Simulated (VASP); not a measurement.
Geometry relaxation of LiPdH (part 1 of 3)

System: LiPdH (P1, 3 atoms in the cell).
Method: Kohn-Sham DFT of a periodic cell, PBE, VASP PAW PBE potentials, recommended, spin-polarised (VASP 6.6.1).

The structure derives from a Materials Project entry.

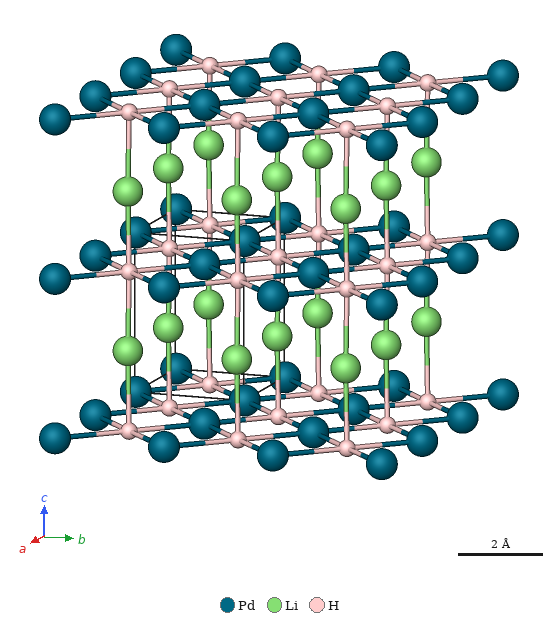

Fig. 1: The input geometry (ball-and-stick view of the cell of the calculation, repeated 3 × 3 × 2, seen slightly off an axis). Near neighbours in the crystal (not all of them lie inside the picture): Pd has 4 H at 1.95 to 1.98 Å; Li has 2 H at 1.95 to 1.96 Å; H has 2 Li at 1.95 to 1.96 Å and 4 Pd at 1.95 to 1.98 Å.

### INCAR
```
PREC = Accurate
ENCUT = 520
EDIFF = 0.001
ISMEAR = -1
SIGMA = 0.02
LREAL = F
LASPH = T
NELM = 100
ALGO = Fast
ISIF = 2
LWAVE = F
LCHARG = F
ISPIN = 2
MAGMOM = 0.5 0 0
LORBIT = 11
LMAXMIX = 4
GGA = PE
IBRION = 2
NSW = 40
EDIFFG = -0.005
```

### KPOINTS
```
regular mesh
0
Gamma
  8 8 6
```

### POSCAR
```
LiHPd
1.0
    2.7794667000      0.0000000000      0.0000000000
    0.0000000000      2.7794667000      0.0000000000
    0.0000000000      0.0000000000      3.9043154300
Pd Li H
1 1 1
Direct
   -0.0024850000      0.0070150000      0.0006490000
    0.5006840000      0.4914030000      0.5024760000
    0.5003400000      0.5025960000      0.0007180000
```

Hardware: 1 thread of Intel Xeon (Sapphire Rapids), 288 GiB of memory available, shared host.

Launch command:
```bash
cat potpaw_PBE.64/Pd/POTCAR potpaw_PBE.64/Li_sv/POTCAR potpaw_PBE.64/H/POTCAR > POTCAR
mpirun -np 1 vasp_std > vasp.out
```

### OSZICAR
```
N       E                     dE             d eps       ncg     rms          rms(c)
DAV:   1     0.617901980661E+02    0.61790E+02   -0.65077E+03  8635   0.122E+03
DAV:   2    -0.805878852039E+01   -0.69849E+02   -0.65298E+02  9361   0.250E+02
DAV:   3    -0.122609666917E+02   -0.42022E+01   -0.41645E+01 16568   0.476E+01
DAV:   4    -0.123039067922E+02   -0.42940E-01   -0.42922E-01  9848   0.610E+00
DAV:   5    -0.123045394661E+02   -0.63267E-03   -0.63265E-03 11521   0.540E-01    0.828E+00
RMM:   6    -0.118303343690E+02    0.47421E+00   -0.21299E+00  8329   0.125E+01    0.373E+00
RMM:   7    -0.117339662999E+02    0.96368E-01   -0.17809E-01  8702   0.394E+00    0.193E+00
RMM:   8    -0.117207590480E+02    0.13207E-01   -0.21526E-02  9584   0.108E+00    0.448E-01
RMM:   9    -0.117200226992E+02    0.73635E-03   -0.44203E-03  9380   0.596E-01
   1 F= -.11720023E+02 E0= -.11719478E+02  d E =-.117200E+02  mag=    -0.0022
       N       E                     dE             d eps       ncg     rms          rms(c)
DAV:   1    -0.117205133201E+02    0.24573E-03   -0.12966E-01  9539   0.320E+00    0.884E-02
RMM:   2    -0.117205957571E+02   -0.82437E-04   -0.13781E-03  7474   0.410E-01
   2 F= -.11720596E+02 E0= -.11720047E+02  d E =-.573058E-03  mag=    -0.0005
       N       E                     dE             d eps       ncg     rms          rms(c)
DAV:   1    -0.117208259645E+02   -0.31264E-03   -0.74055E-02  8819   0.242E+00    0.363E-02
RMM:   2    -0.117208869397E+02   -0.60975E-04   -0.68839E-04  5692   0.288E-01
   3 F= -.11720887E+02 E0= -.11720338E+02  d E =-.864240E-03  mag=    -0.0003
       N       E                     dE             d eps       ncg     rms          rms(c)
DAV:   1    -0.117210325154E+02   -0.20655E-03   -0.29180E-01  8672   0.483E+00    0.356E-02
RMM:   2    -0.117212452211E+02   -0.21271E-03   -0.23068E-03  8749   0.555E-01
   4 F= -.11721245E+02 E0= -.11720697E+02  d E =-.122252E-02  mag=    -0.0002
       N       E                     dE             d eps       ncg     rms          rms(c)
DAV:   1    -0.117212120830E+02   -0.17957E-03   -0.12887E-02  9707   0.104E+00    0.231E-02
RMM:   2    -0.117212119180E+02    0.16505E-06   -0.11070E-04  4618   0.107E-01
   5 F= -.11721212E+02 E0= -.11720664E+02  d E =-.118922E-02  mag=    -0.0002
       N       E                     dE             d eps       ncg     rms          rms(c)
DAV:   1    -0.117212597655E+02   -0.47682E-04   -0.80987E-03  8864   0.811E-01    0.867E-03
RMM:   2    -0.117212656116E+02   -0.58461E-05   -0.73133E-05  4429   0.890E-02
   6 F= -.11721266E+02 E0= -.11720717E+02  d E =-.124291E-02  mag=    -0.0001
       N       E                     dE             d eps       ncg     rms          rms(c)
DAV:   1    -0.117213051761E+02   -0.45411E-04   -0.87194E-03  8855   0.873E-01    0.487E-03
RMM:   2    -0.117213120017E+02   -0.68257E-05   -0.74011E-05  4499   0.898E-02
   7 F= -.11721312E+02 E0= -.11720764E+02  d E =-.463902E-04  mag=    -0.0000
       N       E                     dE             d eps       ncg     rms          rms(c)
DAV:   1    -0.117213561944E+02   -0.51018E-04   -0.77909E-02  8666   0.261E+00    0.114E-02
RMM:   2    -0.117214164963E+02   -0.60302E-04   -0.64555E-04  5678   0.266E-01
   8 F= -.11721416E+02 E0= -.11720868E+02  d E =-.150885E-03  mag=    -0.0000
       N       E                     dE             d eps       ncg     rms          rms(c)
DAV:   1    -0.117214452945E+02   -0.89100E-04   -0.89949E-03  9086   0.879E-01    0.857E-03
RMM:   2    -0.117214528808E+02   -0.75863E-05   -0.95931E-05  4700   0.103E-01
   9 F= -.11721453E+02 E0= -.11720905E+02  d E =-.363845E-04  mag=    -0.0000
       N       E                     dE             d eps       ncg     rms          rms(c)
DAV:   1    -0.117214786238E+02   -0.33329E-04   -0.14509E-02  8756   0.111E+00    0.596E-03
RMM:   2    -0.117214913119E+02   -0.12688E-04   -0.13833E-04  4877   0.124E-01
  10 F= -.11721491E+02 E0= -.11720943E+02  d E =-.748156E-04  mag=    -0.0000
       N       E                     dE             d eps       ncg     rms          rms(c)
DAV:   1    -0.117214860487E+02   -0.74249E-05   -0.57740E-02  8732   0.222E+00    0.123E-02
RMM:   2    -0.117215346428E+02   -0.48594E-04   -0.54224E-04  5527   0.244E-01
  11 F= -.11721535E+02 E0= -.11720987E+02  d E =-.118147E-03  mag=    -0.0000
       N       E                     dE             d eps       ncg     rms          rms(c)
DAV:   1    -0.117215017385E+02   -0.15690E-04   -0.18755E-02  8711   0.127E+00    0.113E-02
RMM:   2    -0.117215133065E+02   -0.11568E-04   -0.15881E-04  4450   0.130E-01
  12 F= -.11721513E+02 E0= -.11720965E+02  d E =-.968102E-04  mag=    -0.0000
       N       E                     dE             d eps       ncg     rms          rms(c)
DAV:   1    -0.117215220039E+02   -0.20265E-04   -0.88326E-03  8744   0.873E-01    0.621E-03
RMM:   2    -0.117215286648E+02   -0.66610E-05   -0.82924E-05  4475   0.924E-02
  13 F= -.11721529E+02 E0= -.11720981E+02  d E =-.112169E-03  mag=    -0.0000
       N       E                     dE             d eps       ncg     rms          rms(c)
DAV:   1    -0.117215487676E+02   -0.26764E-04   -0.16666E-02  8690   0.121E+00    0.469E-03
RMM:   2    -0.117215603196E+02   -0.11552E-04   -0.11693E-04  4829   0.116E-01
  14 F= -.11721560E+02 E0= -.11721013E+02  d E =-.316548E-04  mag=    -0.0000
       N       E                     dE             d eps       ncg     rms          rms(c)
DAV:   1    -0.117215719650E+02   -0.23197E-04   -0.11785E-02  8813   0.102E+00    0.476E-03
RMM:   2    -0.117215805116E+02   -0.85467E-05   -0.87246E-05  4715   0.100E-01
  15 F= -.11721581E+02 E0= -.11721033E+02  d E =-.518468E-04  mag=    -0.0000
       N       E                     dE             d eps       ncg     rms          rms(c)
DAV:   1    -0.117215667312E+02    0.52337E-05   -0.46745E-02  8696   0.202E+00    0.753E-03
RMM:   2    -0.117216002539E+02   -0.33523E-04   -0.33811E-04  5304   0.196E-01
  16 F= -.11721600E+02 E0= -.11721053E+02  d E =-.715891E-04  mag=    -0.0000
       N       E                     dE             d eps       ncg     rms          rms(c)
DAV:   1    -0.117215791023E+02   -0.12371E-04   -0.20931E-02  8744   0.136E+00    0.897E-03
RMM:   2    -0.117215897068E+02   -0.10605E-04   -0.12146E-04  4431   0.118E-01
  17 F= -.11721590E+02 E0= -.11721042E+02  d E =-.610420E-04  mag=    -0.0000
       N       E                     dE             d eps       ncg     rms          rms(c)
DAV:   1    -0.117215939788E+02   -0.14876E-04   -0.90786E-03  8690   0.896E-01    0.495E-03
RMM:   2    -0.117215996288E+02   -0.56501E-05   -0.60229E-05  4259   0.826E-02
  18 F= -.11721600E+02 E0= -.11721052E+02  d E =-.709640E-04  mag=    -0.0000
       N       E                     dE             d eps       ncg     rms          rms(c)
DAV:   1    -0.117215970794E+02   -0.31006E-05   -0.38744E-04  6014   0.191E-01    0.260E-03
RMM:   2    -0.117215977353E+02   -0.65592E-06   -0.73069E-06  1804   0.408E-02
  19 F= -.11721598E+02 E0= -.11721050E+02  d E =-.690705E-04  mag=     0.0000
       N       E                     dE             d eps       ncg     rms          rms(c)
DAV:   1    -0.117215989961E+02   -0.19168E-05   -0.13184E-04  4516   0.110E-01    0.177E-03
RMM:   2    -0.117215990519E+02   -0.55775E-07   -0.61168E-07   641   0.226E-02
  20 F= -.11721599E+02 E0= -.11721051E+02  d E =-.703871E-04  mag=    -0.0000
       N       E                     dE             d eps       ncg     rms          rms(c)
DAV:   1    -0.117216046461E+02   -0.56499E-05   -0.50497E-03  8618   0.642E-01    0.485E-03
RMM:   2    -0.117216091078E+02   -0.44617E-05   -0.55856E-05  4104   0.771E-02
  21 F= -.11721609E+02 E0= -.11721061E+02  d E =-.100559E-04  mag=    -0.0000
       N       E                     dE             d eps       ncg     rms          rms(c)
DAV:   1    -0.117216084872E+02   -0.38411E-05   -0.20324E-05  4432   0.438E-02    0.202E-03
RMM:   2    -0.117216084249E+02    0.62247E-07   -0.21161E-07   538   0.134E-02
  22 F= -.11721608E+02 E0= -.11721061E+02  d E =-.937301E-05  mag=    -0.0000
       N       E                     dE             d eps       ncg     rms          rms(c)
DAV:   1    -0.117216087013E+02   -0.21419E-06   -0.63180E-06  4372   0.225E-02    0.562E-04
RMM:   2    -0.117216086919E+02    0.93992E-08    0.00000E+00   244   0.799E-03
  23 F= -.11721609E+02 E0= -.11721061E+02  d E =-.964004E-05  mag=    -0.0000
       N       E                     dE             d eps       ncg     rms          rms(c)
DAV:   1    -0.117216129221E+02   -0.42207E-05   -0.28093E-03  8564   0.494E-01    0.267E-03
RMM:   2    -0.117216148984E+02   -0.19763E-05   -0.23113E-05  3185   0.536E-02
  24 F= -.11721615E+02 E0= -.11721067E+02  d E =-.620641E-05  mag=    -0.0000
```

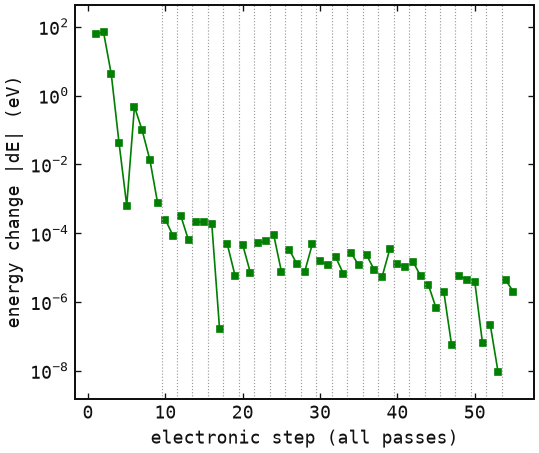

Fig. 2: Convergence of the self-consistent field: energy change |dE| against the electronic step. Each stretch between dotted lines is the SCF of one geometry step of a relaxation. The 24 ionic steps take 2 to 9 electronic steps each. The density is held fixed in the first few steps, and dE rises again when its update begins.

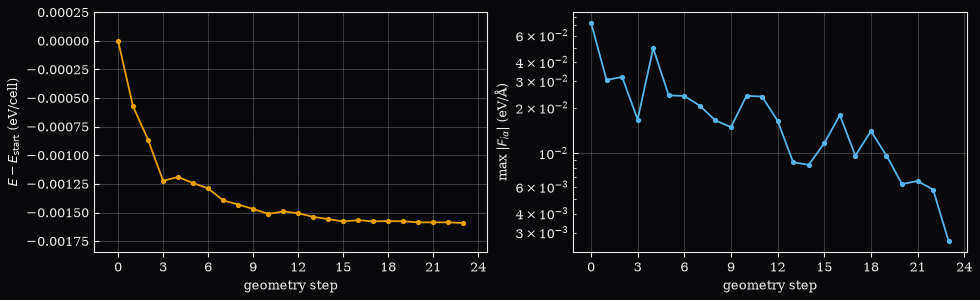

Fig. 3: Progress of the relaxation, step by step (steps are counted from 0).

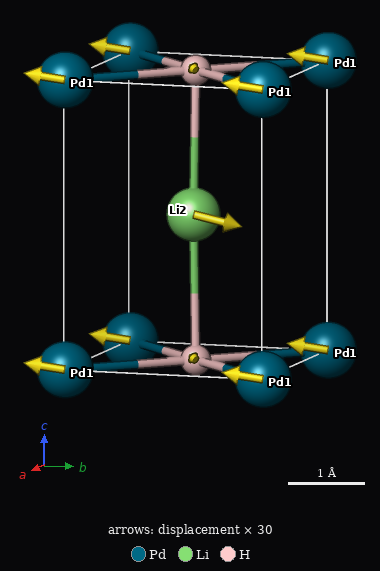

Fig. 4: The starting structure with the displacements as yellow arrows, magnified 30 times (ball-and-stick view of the cell of the calculation, seen slightly off an axis). The largest move is that of Li2, 0.023 Å. By element the largest moves are Li 0.023 Å, Pd 0.019 Å, H 0.005 Å. The cell doesn't change. Among the contacts that change: Pd1–H3 1.980 → 1.964 Å, Li2–H3 1.959 → 1.952 Å. The space group (tolerance 0.01 Å) goes from P1 (No. 1) to P4/mmm (No. 123). After 23 geometry steps the energy has fallen by 1.6 meV per cell of the calculation. The largest force component goes from 0.073 to 0.0026 eV/Å. (Atoms are counted from 1 in the order of the input.)

### Parts of OUTCAR
```
PREC = Accurate
   ENCUT = 520
   EDIFF = 0.001
   ISMEAR = -1
   LREAL = F
   LASPH = T
   NELM = 100
   ISIF = 2
   ISPIN = 2
   LORBIT = 11
   GGA = PE
   IBRION = 2
   NSW = 40
   EDIFFG = -0.005

 ion  position               nearest neighbor table
   1  0.998  0.007  0.001-   3 1.95   3 1.96   3 1.97   3 1.98   2 2.74   2 2.75   2 2.75   2 2.76
                             2 2.78   2 2.79   2 2.79   2 2.80
   2  0.501  0.491  0.502-   1 2.74   1 2.75   1 2.75   1 2.76   1 2.78   1 2.79   1 2.79   1 2.80

   3  0.500  0.503  0.001-   1 1.95   1 1.96   1 1.97   1 1.98

  LATTYP: Found a simple tetragonal cell.
 ALAT       =     2.7794667000
 C/A-ratio  =     1.4046994807

  Lattice vectors:

 A1 = (   2.7794667000,   0.0000000000,   0.0000000000)
 A2 = (   0.0000000000,   2.7794667000,   0.0000000000)
 A3 = (   0.0000000000,   0.0000000000,   3.9043154300)

Analysis of symmetry for initial positions (statically):
=====================================================================
 Subroutine PRICEL returns:
 Original cell was already a primitive cell.

 Routine SETGRP: Setting up the symmetry group for a
 simple tetragonal supercell.

 Subroutine GETGRP returns: Found  1 space group operations
 (whereof  1 operations were pure point group operations)
 out of a pool of 16 trial point group operations.

The static configuration has the point symmetry C_1 .

Analysis of symmetry for dynamics (positions and initial velocities):
=====================================================================
 Subroutine PRICEL returns:
 Original cell was already a primitive cell.

 Routine SETGRP: Setting up the symmetry group for a
 simple tetragonal supercell.

 Subroutine GETGRP returns: Found  1 space group operations
 (whereof  1 operations were pure point group operations)
 out of a pool of 16 trial point group operations.

The dynamic configuration has the point symmetry C_1 .

Analysis of structural, dynamic, and magnetic symmetry:
=====================================================================
 Subroutine PRICEL returns:
 Original cell was already a primitive cell.

 Routine SETGRP: Setting up the symmetry group for a
 simple tetragonal supercell.

 Subroutine GETGRP returns: Found  1 space group operations
 (whereof  1 operations were pure point group operations)
 out of a pool of 16 trial point group operations.

The overall configuration has the point symmetry C_1 .

 Subroutine INISYM returns: Found  1 space group operations
 (whereof  1 operations are pure point group operations),
 and found     1 'primitive' translations

----------------------------------------------------------------------------------------

                                     Primitive cell

  volume of cell :      30.1625

  direct lattice vectors                    reciprocal lattice vectors
     2.779466700  0.000000000  0.000000000     0.359781249  0.000000000  0.000000000
     0.000000000  2.779466700  0.000000000     0.000000000  0.359781249  0.000000000
     0.000000000  0.000000000  3.904315430     0.000000000  0.000000000  0.256126847

  length of vectors
     2.779466700  2.779466700  3.904315430     0.359781249  0.359781249  0.256126847

  position of ions in fractional coordinates (direct lattice)
     0.997515000  0.007015000  0.000649000
     0.500684000  0.491403000  0.502476000
     0.500340000  0.502596000  0.000718000

  ion indices of the primitive-cell ions
   primitive index   ion index
                 1           1
                 2           2
                 3           3

----------------------------------------------------------------------------------------

 KPOINTS: regular mesh

Automatic generation of k-mesh.
 Grid dimensions read from file:
 generate k-points for:    8    8    6

 Generating k-lattice:

  Cartesian coordinates                     Fractional coordinates (reciprocal lattice)
     0.044972656  0.000000000  0.000000000     0.125000000  0.000000000  0.000000000
     0.000000000  0.044972656  0.000000000     0.000000000  0.125000000  0.000000000
     0.000000000  0.000000000  0.042687808     0.000000000  0.000000000  0.166666667

  Length of vectors
     0.044972656  0.044972656  0.042687808

  Shift w.r.t. Gamma in fractional coordinates (k-lattice)
     0.000000000  0.000000000  0.000000000

 Subroutine IBZKPT returns following result:
 ===========================================

 Found    196 irreducible k-points:
```

The PBE relaxation behind this (3 atoms in its input) took 4.8 min on one MPI rank of Intel Xeon Platinum 8488C (Sapphire Rapids). The machine was shared with other jobs, which can slow a run.
